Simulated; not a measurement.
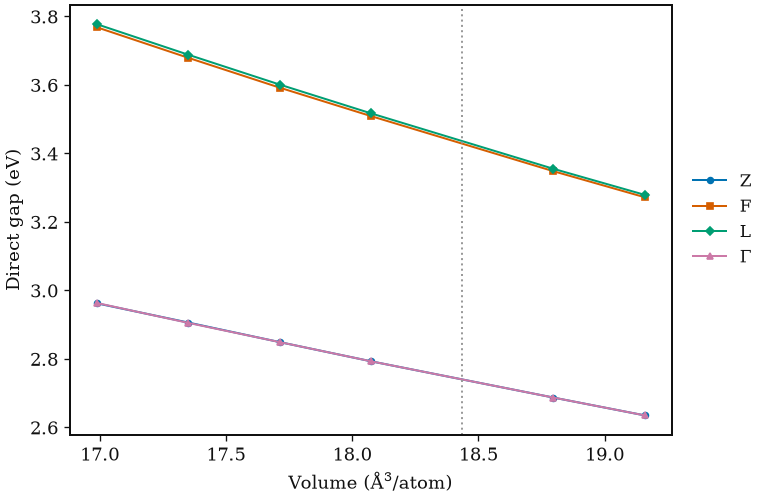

Direct gap at each named k point. In reduced coordinates of the cell that was run, Z is (0.5, 0.5, 0.5), F is (0.5, 0.5, 0) and L is (0.5, 0, 0). One run is left out (dotted line).

System: TiO2, space group R-3m (No. 166), 3 atoms in the primitive cell. The cell is scaled at fixed shape and fractional positions. At 18.07 Å³/atom, a = 2.995 Å, c = 20.945 Å (hexagonal axes). Level of theory: LDA, built-in PAW, no spin polarisation, no spin-orbit coupling, 10×10×10 k mesh, 420 eV cutoff.

| volume | Z (eV) | F (eV) | L (eV) | Γ (eV) |
| --- | --- | --- | --- | --- |
| 16.99 Å³/atom | 2.96 | 3.77 | 3.78 | 2.96 |
| 17.35 Å³/atom | 2.91 | 3.68 | 3.69 | 2.90 |
| 17.71 Å³/atom | 2.85 | 3.59 | 3.60 | 2.85 |
| 18.07 Å³/atom | 2.79 | 3.51 | 3.52 | 2.79 |
| 18.80 Å³/atom | 2.69 | 3.35 | 3.35 | 2.69 |
| 19.16 Å³/atom | 2.63 | 3.27 | 3.28 | 2.63 |

> What does the missing run, at 18.44 Å³/atom, give?

Fits through the other points against the logarithm of the volume give 2.74 eV at Z, 3.43 eV at F, 3.44 eV at L and 2.74 eV at Γ (straight lines). The run itself gives 2.74, 3.43, 3.44 and 2.74 eV, within 0.01 eV of the estimates.

> What are the deformation potentials dE/d ln V?

Straight lines against ln V have slopes of −2.7 eV at Z, −4.1 eV at F, −4.1 eV at L and −2.7 eV at Γ.

The smallest gap on the k mesh is 2.81, 2.75, 2.68, 2.62, 2.56, 2.50 and 2.44 eV in turn; it lies up to 0.19 eV under the lowest value plotted. The PAW data sets were made with another functional. LDA, GGA and most meta-GGA functionals understate gaps. The usual form of TiO2 is rutile or anatase.

Wall time of the runs with 3 atoms in the input: LDA single point (6 runs), 3.2 to 4.6 s each on 2 threads of Arm Neoverse V1; LDA band structure, 15 s on one thread of Intel Xeon at 2.3 GHz. Launch command of the longest: `dft run input.yaml --threads 1 --pin off --max-ram 3584MiB --backend cpu --events-out ev --progress --plain --runs-dir out`. Each time covers all that its run computed. The hosts were shared with other jobs. The program was a development build.
